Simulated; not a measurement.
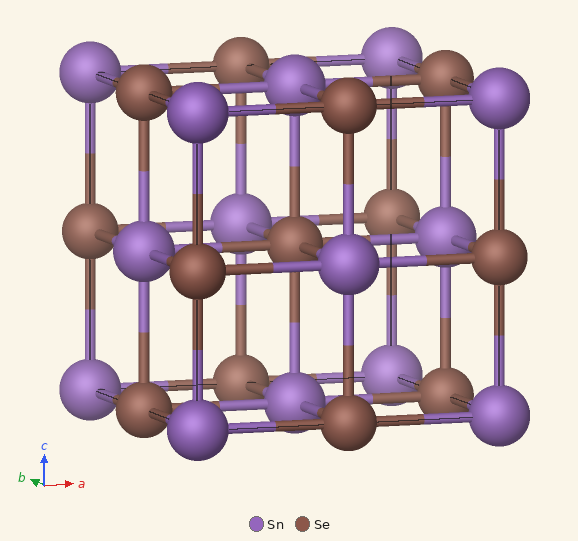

This ball-and-stick model is shown slightly off an axis. One conventional unit cell is framed, with atoms on its boundary repeated.

Count the atoms and give the formula.

Answer. SnSe. The cell holds 4 Sn, 4 Se, counting shared atoms by their share.

Identify the Bravais lattice.

Answer. Face-centred cubic.

Which prototype does it follow?

Answer. Rock salt (NaCl type).

It goes back to a structure as deposited in the Crystallography Open Database. Earlier steps of the study may have refined or changed the cell and positions. It was run through an electronic-structure code as a DFT input.

The run behind this (2 atoms in its input) needed 38 s (wall time) on one thread of Intel Xeon at 2.5 GHz (Skylake/Cascade Lake), with a peak memory of 0.55 GiB. The host was shared, and the program was a development build.
